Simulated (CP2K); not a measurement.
# CS (carbon monosulfide) at PM6

Aim: the vertical ionisation energy of CS (carbon monosulfide) at PM6, from 2 runs. 

The results are computed with CP2K 2026.2.

8 further runs of the same task are left out: 7 that didn't finish, 1 set aside as unsound or not needed.

**Measured values to compare with.**

NIST CCCBDB quotes, for the gas: dipole moment 1.98 D.

How close the calculation comes is told below.

### 1 The structure to begin with

CS: 2 atoms, total charge 0, spin state singlet. SMILES: `[C-]#[S+]`. Geometry: the measured bond length.

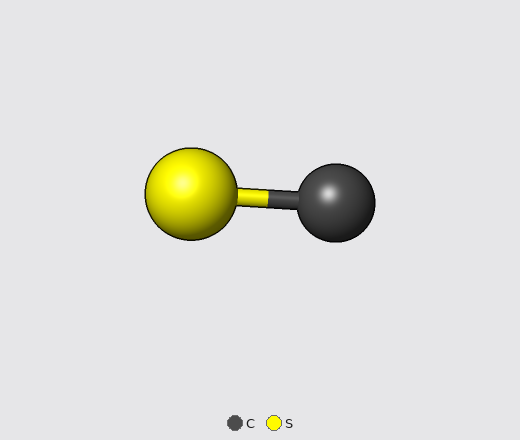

The structure, seen from a chosen angle (carbon dark grey, sulfur yellow).

### 2 The energy at PM6

molecule.pdb reads:

```
HETATM    1 C    MOL A   1       0.000   0.000   0.000  1.00  0.00           C
HETATM    2 S    MOL A   1       0.000   0.000   1.535  1.00  0.00           S
END
```

job.inp reads:

```
&GLOBAL
   PROJECT job
   RUN_TYPE ENERGY
   PRINT_LEVEL MEDIUM
&END GLOBAL

&FORCE_EVAL
   METHOD QS
   &DFT
      ! Quickstep
      &QS
         METHOD PM6
         EPS_DEFAULT 1.0E-10
         &SE
            &COULOMB
               CUTOFF [angstrom] 50
               RC_RANGE [angstrom] 0
            &END COULOMB
            &EXCHANGE
               CUTOFF [angstrom] 50
               RC_RANGE [angstrom] 0
            &END EXCHANGE
         &END SE
      &END QS
      &POISSON
         PERIODIC NONE
         POISSON_SOLVER ANALYTIC
      &END POISSON
      &SCF
         SCF_GUESS ATOMIC
         EPS_SCF 1.0E-06
         MAX_SCF 40
         &OT
            MINIMIZER DIIS
            PRECONDITIONER FULL_SINGLE_INVERSE
         &END OT
         &OUTER_SCF
            EPS_SCF 1.0E-06
            MAX_SCF 8
         &END OUTER_SCF
      &END SCF
      ! extra output
      &PRINT
         &MOMENTS
            PERIODIC F
            REFERENCE COM
            MAX_MOMENT 1
         &END MOMENTS
         &MO_CUBES
            NLUMO 1
            NHOMO -1
            WRITE_CUBE F
         &END MO_CUBES
         &HIRSHFELD OFF
         &END HIRSHFELD
      &END PRINT
   &END DFT
   ! structure
   &SUBSYS
      &CELL
         ABC 16 16 17.5
         PERIODIC NONE
      &END CELL
      &TOPOLOGY
         COORD_FILE_NAME molecule.pdb
         COORD_FILE_FORMAT PDB
         CONN_FILE_FORMAT OFF
         &CENTER_COORDINATES
         &END CENTER_COORDINATES
      &END TOPOLOGY
   &END SUBSYS
&END FORCE_EVAL
```

The run is started by

```bash
$ OMP_NUM_THREADS=1 cp2k.psmp -i job.inp > job.out 2>&1
```

Output, cut to the lines that bear on the results:

```text
CP2K| version string:                                       CP2K version 2026.2
[...]
 GLOBAL| Method name                                                        CP2K
[...]
 GLOBAL| Run type                                                         ENERGY
[...]
                             - Atoms:                                          2
[...]
                             - Spherical basis functions:                     13
[...]
 Number of electrons:                                                         10
[...]
     1 OT DIIS     0.80E-01    0.0     0.31166271       -10.0208606685 -1.00E+01
[...]
    32 OT DIIS     0.80E-01    0.0     0.00000096       -10.7797061236 -1.88E-11
  *** SCF run converged in    32 steps ***
  Core-core repulsion energy [eV]:                            178.33337669582164
  Core Hamiltonian energy [eV]:                              -449.64402419255248
  Two-electron integral energy [eV]:                          -44.04014738465807
  Electronic energy [eV]:                                    -471.66409788488158
  Total energy [eV]:                                         -293.33072118905989
  Atomic reference energy [eV]:                               297.23446697970149
  Heat of formation [kcal/mol]:                                90.02252366113197
[...]
 SE_DIPOLE| Moment [Debye]          0.00000273      -0.00000479      -0.97356058
 SE_DIPOLE| Derivative [a.u.]       0.00000000       0.00000000       0.00000000
 *** WARNING in qs_scf_post_se.F:140 :: Printing of MO cube files not ***
 *** implemented for Semi-Empirical method.                           ***
 ENERGY| Total FORCE_EVAL ( QS ) energy [hartree]            -10.779706123559937
[...]
```

Run time: 0.48 s. Hardware: 1 thread of Arm Neoverse V1, shared host.

### 3 The doublet cation

molecule.pdb is that of step 2.

calc.inp reads:

```
&GLOBAL
  PROJECT_NAME calc
  RUN_TYPE ENERGY
  PRINT_LEVEL MEDIUM
&END GLOBAL
&FORCE_EVAL
  METHOD QS
  &DFT
    CHARGE 1
    MULTIPLICITY 2
    UKS T
    &QS
      METHOD PM6
      EPS_DEFAULT 1.0E-10
      &SE
        &COULOMB
          CUTOFF [angstrom] 50
          RC_RANGE [angstrom] 0
        &END COULOMB
        &EXCHANGE
          CUTOFF [angstrom] 50
          RC_RANGE [angstrom] 0
        &END EXCHANGE
      &END SE
    &END QS
    &POISSON
      PERIODIC NONE
      POISSON_SOLVER ANALYTIC
    &END POISSON
    &SCF
      SCF_GUESS ATOMIC
      EPS_SCF 1.0E-06
      MAX_SCF 40
      &OT
        MINIMIZER DIIS
        PRECONDITIONER FULL_SINGLE_INVERSE
      &END OT
      &OUTER_SCF
        EPS_SCF 1.0E-06
        MAX_SCF 8
      &END OUTER_SCF
    &END SCF
    &PRINT
      &MOMENTS
        PERIODIC F
        REFERENCE COM
        MAX_MOMENT 1
      &END MOMENTS
      &MO_CUBES
        NLUMO 1
        NHOMO -1
        WRITE_CUBE F
      &END MO_CUBES
      &HIRSHFELD OFF
      &END HIRSHFELD
    &END PRINT
  &END DFT
  &SUBSYS
    &CELL
      ABC 16 16 17.5
      PERIODIC NONE
    &END CELL
    &TOPOLOGY
      COORD_FILE_NAME molecule.pdb
      COORD_FILE_FORMAT PDB
      CONN_FILE_FORMAT OFF
      &CENTER_COORDINATES
      &END CENTER_COORDINATES
    &END TOPOLOGY
  &END SUBSYS
&END FORCE_EVAL
```

The run is started by

```bash
$ OMP_NUM_THREADS=1 cp2k.psmp calc.inp > calc.out
```

Output, cut to the lines that bear on the results:

```text
CP2K| version string:                                       CP2K version 2026.2
[...]
 GLOBAL| Method name                                                        CP2K
[...]
 GLOBAL| Run type                                                         ENERGY
[...]
                             - Atoms:                                          2
[...]
                             - Spherical basis functions:                     13
[...]
 Number of electrons:                                                          5
[...]
     1 OT DIIS     0.80E-01    0.0     0.17803939        -9.6621567503 -9.66E+00
[...]
    39 OT DIIS     0.80E-01    0.0     0.00000094       -10.4157130035 -4.89E-11
  *** SCF run converged in    39 steps ***
  Core-core repulsion energy [eV]:                            178.33337669582164
  Core Hamiltonian energy [eV]:                              -409.78397053555733
  Two-electron integral energy [eV]:                         -103.95074167645757
  Electronic energy [eV]:                                    -461.75934137378607
  Total energy [eV]:                                         -283.42596467796449
  Atomic reference energy [eV]:                               297.23446697970149
  Heat of formation [kcal/mol]:                               318.43165304537411
[...]
 SE_DIPOLE| Moment [Debye]         -0.00001363       0.00001720      -0.39832680
 SE_DIPOLE| Derivative [a.u.]       0.00000000       0.00000000       0.00000000
 *** WARNING in qs_scf_post_se.F:140 :: Printing of MO cube files not ***
 *** implemented for Semi-Empirical method.                           ***
 ENERGY| Total FORCE_EVAL ( QS ) energy [hartree]            -10.415713003500040
[...]
```

Wall time 1.4 s (1 thread of Arm Neoverse V1, shared host).

### 4 What came out

At PM6:

| quantity | value |
| --- | --- |
| singlet CS: total energy | -10.77971 Eh |
| singlet CS: dipole moment | 0.97 D |
| singlet CS: heat of formation | 90.0 kcal/mol |
| doublet cation: total energy | -10.41571 Eh |
| doublet cation: heat of formation | 318.4 kcal/mol |
| vertical ionisation energy (to the doublet cation) | 9.905 eV |

**Reading.** Removing an electron at fixed nuclei costs 9.90 eV (228 kcal/mol). Experiment gives 1.98 D for the dipole moment (NIST CCCBDB), so the computed value is 1.01 D (51 %) too low.
